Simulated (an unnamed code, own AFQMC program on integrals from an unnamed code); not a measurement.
# WO (quintet): quantum Monte Carlo beside coupled cluster, def2-TZVP

How near does AFQMC come to the top of the ladder for WO (quintet)?

Program: unnamed code, Gaussian basis, and an in-house AFQMC program on its integrals; all values are calculated. Level of theory: def2-TZVP, frozen cores. These are calculated values, not measurements.

To be run: PBE (unrestricted); r2SCAN (unrestricted); PBE0 (unrestricted); B3LYP (unrestricted); wB97M-V (unrestricted); B2PLYP (unrestricted); CCSD(T) on UHF; CCSDT(Q) on UHF; Phaseless AFQMC, CISD trial on UHF.

3 further runs of the same task are left out: 3 that didn't finish.

## 1. The system

The geometry is a PBE0/def2-TZVP stationary point (not a proven minimum). No spin-orbit coupling is included. Elements past krypton take def2 core potentials.

2 atoms, charge 0, spin multiplicity 5.

Atoms are counted from 1 here; the program's logs count them from 0.

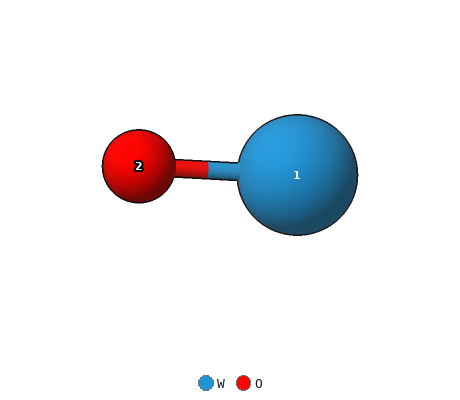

The structure; tungsten blue, oxygen red; atoms are numbered from 1 in the order of the file.

## 2. PBE (unrestricted)

File in.yaml:

```yaml
crystal:
  periodic: [false, false, false]
  atoms:
    - {symbol: W, position_ang: [0.000000, 0.000000, 0.000000]}
    - {symbol: O, position_ang: [0.000000, 0.000000, 1.703200]}
basis:
  gaussian: {orbitals: def2-TZVP}
magnetization: {spin_polarized: true, initial_magnetization: 4}
hamiltonian: {xc: {name: PBE}}
output: {orbitals: {seedname: orbitals}}
```

Launch:

```sh
dft run in.yaml --threads 1 --pin off --events-out ev --progress --plain --max-ram 8192MiB --backend cpu
```

Log:

```text
Functional definition: PBE
  name "PBE"
  cite "Perdew, Burke & Ernzerhof, Phys. Rev. Lett. 77, 3865 (1996) doi:10.1103/PhysRevLett.77.3865"
  parent pbe
  parameter kappa = 0.804
  parameter beta = 0.06672455060314922
  exchange = pbe_x(kappa = kappa, mu = beta*pi^2/3)
  correlation = pbe_c(beta = beta)
475 factors; their error is unknown
mean field evaluation 1: about -3860.2351 eV, gradient 5.2e1 eV
mean field evaluation 2: about -3660.9498 eV, gradient 1.6e2 eV
mean field evaluation 4: about -3868.5955 eV, gradient 1.9e1 eV
mean field evaluation 8: about -3870.2545 eV, gradient 2.3e-1 eV
mean field evaluation 16: about -3870.2506 eV, gradient 3.7e-5 eV
mean field evaluation 32: about -3868.3686 eV, gradient 1.1e-3 eV
mean field evaluation 64: about -3868.3686 eV, gradient 5.2e-2 eV
mean field -3870.25062205 eV, -142.2290870104 hartree, gradient 3.2e-5 eV, S^2 6.023664; 8 other end points of the search recorded, 0 dependent functions left out
reference -3870.25065987 eV, -142.2290884002 hartree; 13, 9 occupied and 58, 62 virtual orbitals, 475 factors
Total energy: -3870.25065987 eV, -142.2290884002 hartree
```

It took 7 s on 1 thread of AMD EPYC 7R13 (Zen 3), shared host; peak memory 0.73 GiB.

From the report: ⟨S²⟩ of the determinant 6.024 (pure quintet: 6.00).

## 3. r2SCAN (unrestricted)

Edit in.yaml of step 2 so:

```diff
@@ -8,3 +8,2 @@
 magnetization: {spin_polarized: true, initial_magnetization: 4}
-hamiltonian: {xc: {name: PBE}}
-output: {orbitals: {seedname: orbitals}}
+hamiltonian: {xc: {name: r2SCAN}}
```

Launched as before.

Log:

```text
Functional definition: r2SCAN
  name "r2SCAN"
  cite "Furness, Kaplan, Ning, Perdew & Sun, J. Phys. Chem. Lett. 11, 8208 (2020) doi:10.1021/acs.jpclett.0c02405"
  cite "Furness, Kaplan, Ning, Perdew & Sun, J. Phys. Chem. Lett. 11, 9248 (2020) doi:10.1021/acs.jpclett.0c03077"
  parent r2scan
  parameter k0 = 0.174
  parameter k1 = 0.065
  parameter a1 = 4.9479
  exchange = r2scan_x(k0 = k0, k1 = k1, a1 = a1)
  correlation = r2scan_c
475 factors; their error is unknown
mean field evaluation 1: about -3862.5884 eV, gradient 4.8e1 eV
mean field evaluation 2: about -3686.7656 eV, gradient 1.6e2 eV
mean field evaluation 4: about -3870.5236 eV, gradient 1.3e1 eV
mean field evaluation 8: about -3871.3583 eV, gradient 1.0e-1 eV
mean field evaluation 16: about -3871.3561 eV, gradient 9.7e-5 eV
mean field evaluation 32: about -3870.1611 eV, gradient 6.4e-2 eV
mean field -3871.35609784 eV, -142.2697124963 hartree, gradient 2.2e-5 eV, S^2 6.038573; 4 other end points of the search recorded, 0 dependent functions left out
reference -3871.35611282 eV, -142.2697130468 hartree; 13, 9 occupied and 58, 62 virtual orbitals, 475 factors
Total energy: -3871.35611282 eV, -142.2697130468 hartree
```

Run time: 9 s. Hardware: 1 thread of AMD EPYC 7R13 (Zen 3), shared host; peak memory 0.73 GiB.

From the report: ⟨S²⟩ of the determinant 6.039 (pure quintet: 6.00).

## 4. PBE0 (unrestricted)

Edit in.yaml of step 3 so:

```diff
@@ -8,2 +8,3 @@
 magnetization: {spin_polarized: true, initial_magnetization: 4}
-hamiltonian: {xc: {name: r2SCAN}}
+hamiltonian: {xc: {name: PBE0}}
+output: {orbitals: {seedname: orbitals}}
```

The command is unchanged.

Log:

```text
Functional definition: PBE0
  name "PBE0"
  cite "Adamo & Barone, J. Chem. Phys. 110, 6158 (1999) doi:10.1063/1.478522"
  cite "Perdew, Burke & Ernzerhof, Phys. Rev. Lett. 77, 3865 (1996) doi:10.1103/PhysRevLett.77.3865"
  parent pbe
  parameter a = 0.25
  parameter kappa = 0.804
  parameter beta = 0.06672455060314922
  exchange = (1 - a)*pbe_x(kappa = kappa, mu = beta*pi^2/3) + a*exact_x
  correlation = pbe_c(beta = beta)
551 factors; their error is unknown
mean field evaluation 1: about -3860.8428 eV, gradient 4.5e1 eV
mean field evaluation 2: about -3724.1086 eV, gradient 1.6e2 eV
mean field evaluation 4: about -3868.4222 eV, gradient 6.4e0 eV
mean field evaluation 8: about -3868.6489 eV, gradient 1.1e-1 eV
mean field evaluation 16: about -3868.6644 eV, gradient 1.1e-4 eV
mean field -3868.66443368 eV, -142.1707956628 hartree, gradient 4.2e-5 eV, S^2 6.033666; 1 other end points of the search recorded, 0 dependent functions left out
reference -3868.66446189 eV, -142.1707966995 hartree; 13, 9 occupied and 58, 62 virtual orbitals, 551 factors
Total energy: -3868.66446189 eV, -142.1707966995 hartree
```

Run time: 2.9 s. Hardware: 1 thread of AMD EPYC 7R13 (Zen 3), shared host; peak memory 0.73 GiB.

From the report: ⟨S²⟩ of the determinant 6.034 (pure quintet: 6.00).

## 5. B3LYP (unrestricted)

Edit in.yaml of step 4 so:

```diff
@@ -8,3 +8,2 @@
 magnetization: {spin_polarized: true, initial_magnetization: 4}
-hamiltonian: {xc: {name: PBE0}}
-output: {orbitals: {seedname: orbitals}}
+hamiltonian: {xc: {name: B3LYP}}
```

Launched as before.

Log:

```text
Functional definition: B3LYP
  name "B3LYP"
  cite "Stephens, Devlin, Chabalowski & Frisch, J. Phys. Chem. 98, 11623 (1994) doi:10.1021/j100096a001"
  cite "Becke, Phys. Rev. A 38, 3098 (1988) doi:10.1103/PhysRevA.38.3098"
  cite "Lee, Yang & Parr, Phys. Rev. B 37, 785 (1988) doi:10.1103/PhysRevB.37.785"
  cite "Vosko, Wilk & Nusair, Can. J. Phys. 58, 1200 (1980) doi:10.1139/p80-159"
  parameter a0 = 0.2
  parameter ax = 0.72
  parameter ac = 0.81
  exchange = (1 - a0 - ax)*slater_x + ax*b88_x + a0*exact_x
  correlation = (1 - ac)*vwn_rpa_c + ac*lyp_c
544 factors; their error is unknown
mean field evaluation 1: about -3862.7422 eV, gradient 4.9e1 eV
mean field evaluation 2: about -3697.4646 eV, gradient 1.6e2 eV
mean field evaluation 4: about -3871.2241 eV, gradient 8.3e0 eV
mean field evaluation 8: about -3871.5808 eV, gradient 8.0e-2 eV
mean field evaluation 16: about -3871.5923 eV, gradient 4.7e-5 eV
mean field -3871.59232825 eV, -142.2783938037 hartree, gradient 4.6e-5 eV, S^2 6.018447; 2 other end points of the search recorded, 0 dependent functions left out
reference -3871.59250664 eV, -142.2784003594 hartree; 13, 9 occupied and 58, 62 virtual orbitals, 544 factors
Total energy: -3871.59250664 eV, -142.2784003594 hartree
```

It took 3.3 s on 1 thread of AMD EPYC 7R13 (Zen 3), shared host; peak memory 0.73 GiB.

From the report: ⟨S²⟩ of the determinant 6.018 (pure quintet: 6.00).

## 6. wB97M-V (unrestricted)

Edit in.yaml of step 5 so:

```diff
@@ -8,2 +8,3 @@
 magnetization: {spin_polarized: true, initial_magnetization: 4}
-hamiltonian: {xc: {name: B3LYP}}
+hamiltonian: {xc: {name: wB97M-V}}
+output: {orbitals: {seedname: orbitals}}
```

Launched as before.

Log:

```text
Functional definition: wB97M-V
  name "wB97M-V"
  cite "Mardirossian & Head-Gordon, J. Chem. Phys. 144, 214110 (2016) doi:10.1063/1.4952647"
  cite "Becke, J. Chem. Phys. 107, 8554 (1997) doi:10.1063/1.475007"
  cite "Vydrov & Van Voorhis, J. Chem. Phys. 133, 244103 (2010) doi:10.1063/1.3521275"
  # Of w^i u^j: cxij and so on, Table III.
  parameter omega = 0.3/bohr
  parameter cx = 0.15
  parameter cx01 = 1.007
  parameter cx10 = 0.259
  parameter css00 = 0.443
  parameter css04 = -1.437
  parameter css10 = -4.535
  parameter css20 = -3.390
  parameter css43 = 4.278
  parameter cos00 = 1.000
  parameter cos10 = 1.358
  parameter cos20 = 2.924
  parameter cos21 = -8.812
  parameter cos60 = -1.390
  parameter cos61 = 9.142
  parameter b = 6.0
  parameter c = 0.01
  gx(w, u) = 1 - cx + cx01*u + cx10*w
  gss(w, u) = css00 + css04*u^4 + css10*w + css20*w^2 + css43*w^4*u^3
  gos(w, u) = cos00 + cos10*w + (cos20 + cos21*u)*w^2 + (cos60 + cos61*u)*w^6
  exchange = spin_sum(e_x_unif_sr(omega)*gx(b97_w, b97_u_x)) + cx*exact_x_sr(omega) + exact_x_lr(omega)
  correlation = spin_sum(e_c_pw_mod_same_spin*gss(b97_w, b97_u_same))
      + integral(e_c_pw_mod_opposite_spin*gos(b97_w_opposite, b97_u_opposite)) + vv10(b, c)
519 factors; their error is unknown
102 factors; integrals over basis functions are off by at most 2.6e-5 eV
mean field evaluation 1: about -3860.8161 eV, gradient 4.2e1 eV
mean field evaluation 2: about -3820.5190 eV, gradient 1.1e2 eV
mean field evaluation 4: about -3867.7625 eV, gradient 2.4e0 eV
mean field evaluation 8: about -3867.8734 eV, gradient 1.2e-1 eV
mean field evaluation 16: about -3867.8820 eV, gradient 9.3e-4 eV
mean field -3867.88198153 eV, -142.1420410765 hartree, gradient 2.9e-5 eV, S^2 6.023776; 1 other end points of the search recorded, 0 dependent functions left out
reference -3867.88201765 eV, -142.1420424041 hartree; 13, 9 occupied and 58, 62 virtual orbitals, 519 factors
Total energy: -3867.88201765 eV, -142.1420424041 hartree
```

It took 10 s on 1 thread of AMD EPYC 7R13 (Zen 3), shared host; peak memory 0.73 GiB.

From the report: ⟨S²⟩ of the determinant 6.024 (pure quintet: 6.00).

## 7. B2PLYP (unrestricted)

Edit in.yaml of step 6 so:

```diff
@@ -8,3 +8,3 @@
 magnetization: {spin_polarized: true, initial_magnetization: 4}
-hamiltonian: {xc: {name: wB97M-V}}
-output: {orbitals: {seedname: orbitals}}
+hamiltonian: {xc: {name: B2PLYP}}
+correlation: {electrons: outside_noble_gas}
```

Same command.

Log:

```text
Functional definition: B2PLYP
  name "B2PLYP"
  cite "Grimme, J. Chem. Phys. 124, 034108 (2006) doi:10.1063/1.2148954"
  cite "Becke, Phys. Rev. A 38, 3098 (1988) doi:10.1103/PhysRevA.38.3098"
  cite "Lee, Yang & Parr, Phys. Rev. B 37, 785 (1988) doi:10.1103/PhysRevB.37.785"
  parameter a = 0.53
  parameter c = 0.27
  exchange = (1 - a)*b88_x + a*exact_x
  correlation = (1 - c)*lyp_c + c*(mp2_os + mp2_ss)
576 factors; integrals over basis functions are off by at most 1.3e-3 eV
mean field evaluation 1: about -3854.3104 eV, gradient 4.1e1 eV
mean field evaluation 2: about -3854.4170 eV, gradient 4.1e1 eV
mean field evaluation 4: about -3860.6391 eV, gradient 5.4e0 eV
mean field evaluation 8: about -3860.9326 eV, gradient 7.6e-1 eV
mean field evaluation 16: about -3860.9627 eV, gradient 9.8e-3 eV
mean field evaluation 32: about -3853.4648 eV, gradient 1.5e1 eV
mean field evaluation 64: about -3855.5327 eV, gradient 1.2e0 eV
mean field -3860.96265386 eV, -141.8877604748 hartree, gradient 8.7e-6 eV, S^2 6.040367; 3 other end points of the search recorded, 0 dependent functions left out
5 core orbitals not correlated: weight in the atoms' cores, before any rotation towards them, 0.981 or more for the frozen orbitals, at most 0.015 for the correlated occupied ones
reference -3860.96276563 eV, -141.8877645823 hartree; 8, 4 occupied and 58, 62 virtual orbitals, 576 factors
second order -12.92319042 eV of doubles, -0.00000000 eV of singles
Total energy: -3864.45202704 eV, -142.0159925741 hartree
```

It took 6.5 s on 1 thread of AMD EPYC 7R13 (Zen 3), shared host; peak memory 0.73 GiB.

From the report: ⟨S²⟩ of the determinant 6.040 (pure quintet: 6.00).

## 8. CCSD(T) on UHF

Edit in.yaml of step 7 so:

```diff
@@ -8,3 +8,2 @@
 magnetization: {spin_polarized: true, initial_magnetization: 4}
-hamiltonian: {xc: {name: B2PLYP}}
-correlation: {electrons: outside_noble_gas}
+correlation: {method: ccsd_t, electrons: outside_noble_gas, hamiltonian_folder: ham}
```

Launch:

```sh
dft run in.yaml --threads 1 --pin off --events-out ev --progress --plain --max-ram 24576MiB --backend cuda --devices 0, --max-vram 18GiB
```

Log:

```text
Functional definition: HF
  name "HF"
  cite "Fock, Z. Phys. 61, 126 (1930) doi:10.1007/BF01340294"
  parent pbe
  exchange = exact_x
  correlation = 0
576 factors; integrals over basis functions are off by at most 1.3e-3 eV
mean field evaluation 1: about -3838.5802 eV, gradient 3.3e1 eV
mean field evaluation 2: about -3838.5919 eV, gradient 3.3e1 eV
mean field evaluation 4: about -3843.0905 eV, gradient 4.0e0 eV
mean field evaluation 8: about -3843.6441 eV, gradient 8.2e-1 eV
mean field evaluation 16: about -3843.7190 eV, gradient 1.2e-3 eV
mean field evaluation 32: about -3838.7325 eV, gradient 4.3e0 eV
mean field evaluation 64: about -3842.9618 eV, gradient 7.0e-1 eV
mean field evaluation 96: about -3843.5845 eV, gradient 1.3e0 eV
mean field evaluation 128: about -3838.9027 eV, gradient 1.2e0 eV
mean field evaluation 160: about -3843.7190 eV, gradient 1.2e-3 eV
mean field evaluation 192: about -3842.0495 eV, gradient 1.2e-1 eV
mean field evaluation 224: about -3842.0499 eV, gradient 1.8e-3 eV
mean field evaluation 256: about -3840.7194 eV, gradient 2.8e0 eV
mean field evaluation 288: about -3840.8111 eV, gradient 2.6e-2 eV
mean field evaluation 320: about -3840.7843 eV, gradient 4.3e-4 eV
mean field evaluation 352: about -3839.4496 eV, gradient 3.5e-4 eV
mean field evaluation 384: about -3840.9810 eV, gradient 6.8e-1 eV
mean field evaluation 416: about -3840.5346 eV, gradient 5.8e-3 eV
mean field evaluation 448: about -3840.1898 eV, gradient 1.8e-1 eV
mean field evaluation 480: about -3840.1956 eV, gradient 1.3e-3 eV
mean field evaluation 512: about -3839.5100 eV, gradient 3.8e-2 eV
mean field evaluation 544: about -3839.4855 eV, gradient 1.1e0 eV
mean field evaluation 576: about -3839.5110 eV, gradient 2.2e-2 eV
mean field evaluation 608: about -3839.6729 eV, gradient 1.5e0 eV
mean field evaluation 640: about -3842.8971 eV, gradient 1.2e-2 eV
mean field evaluation 672: about -3839.1668 eV, gradient 4.0e-2 eV
mean field evaluation 704: about -3838.9887 eV, gradient 1.2e-3 eV
mean field evaluation 736: about -3838.8272 eV, gradient 2.9e0 eV
mean field evaluation 768: about -3838.9168 eV, gradient 2.3e-2 eV
mean field evaluation 800: about -3839.1399 eV, gradient 1.1e-1 eV
mean field evaluation 832: about -3839.1437 eV, gradient 2.4e-1 eV
mean field evaluation 864: about -3843.7190 eV, gradient 1.7e-2 eV
mean field evaluation 896: about -3842.0239 eV, gradient 7.2e-1 eV
mean field evaluation 928: about -3837.3932 eV, gradient 1.3e1 eV
mean field evaluation 960: about -3840.8112 eV, gradient 6.1e-4 eV
mean field evaluation 992: about -3839.4496 eV, gradient 1.2e-3 eV
mean field evaluation 1024: about -3842.0149 eV, gradient 1.5e-1 eV
mean field -3843.71900060 eV, -141.2540679056 hartree, gradient 2.0e-6 eV, S^2 6.214235; 16 other end points of the search recorded, 0 dependent functions left out
determinant -3843.71900060 eV, -141.2540679056 hartree, with singles and doubles -3853.19072787 eV, -141.6021474629 hartree
determinant -3842.89709148 eV, -141.2238633026 hartree, with singles and doubles -3852.21209047 eV, -141.5661832015 hartree
determinant -3842.04992649 eV, -141.1927305634 hartree, with singles and doubles -3851.45817347 eV, -141.5384772630 hartree
determinant -3840.95340335 eV, -141.1524340815 hartree, with singles and doubles -3850.41608052 eV, -141.5001810533 hartree
determinant -3840.81116440 eV, -141.1472068963 hartree, with singles and doubles -3850.00531065 eV, -141.4850855389 hartree
determinant -3840.78428587 eV, -141.1462191287 hartree, with singles and doubles -3849.89191302 eV, -141.4809182529 hartree
determinant -3840.53464457 eV, -141.1370449800 hartree, with singles and doubles -3849.02452093 eV, -141.4490421816 hartree
5 core orbitals not correlated: weight in the atoms' cores, before any rotation towards them, 0.968 or more for the frozen orbitals, at most 0.027 for the correlated occupied ones
reference -3843.71900060 eV, -141.2540679056 hartree; 8, 4 occupied and 58, 62 virtual orbitals, 576 factors
second order -9.55973902 eV of doubles, -0.00000000 eV of singles
cycle   1  -9.44799955 eV  change   -7.8e-1 eV  update   2.6e-2
cycle   2  -9.48101047 eV  change   -3.3e-2 eV  update   8.2e-3
cycle   3  -9.48228308 eV  change   -1.3e-3 eV  update   5.2e-3
cycle   4  -9.48990357 eV  change   -7.6e-3 eV  update   2.6e-3
cycle   5  -9.49279785 eV  change   -2.9e-3 eV  update   1.4e-3
cycle   6  -9.49548683 eV  change   -2.7e-3 eV  update   5.9e-4
cycle   7  -9.49563019 eV  change   -1.4e-4 eV  update   2.2e-4
cycle   8  -9.49586778 eV  change   -2.4e-4 eV  update   1.0e-4
cycle   9  -9.49583100 eV  change    3.7e-5 eV  update   5.2e-5
cycle  10  -9.49583991 eV  change   -8.9e-6 eV  update   2.7e-5
cycle  11  -9.49584776 eV  change   -7.9e-6 eV  update   1.2e-5
cycle  12  -9.49585156 eV  change   -3.8e-6 eV  update   5.1e-6
perturbative correction -0.53869521 eV, -0.0197966840 hartree
Total energy: -3853.75354737 eV, -141.6228306980 hartree
```

Wall time 40 s (1 × NVIDIA H100 80GB HBM3 with 1 thread of AMD EPYC 7R13 (Zen 3), shared host); peak host memory 0.8 GiB.

From the report: ⟨S²⟩ of the determinant 6.214 (pure quintet: 6.00); correlation -10.0345 eV; T1 0.046; largest double amplitude 0.07.

This run also writes the integrals to the folder ham.

[end of part 1 of 2]
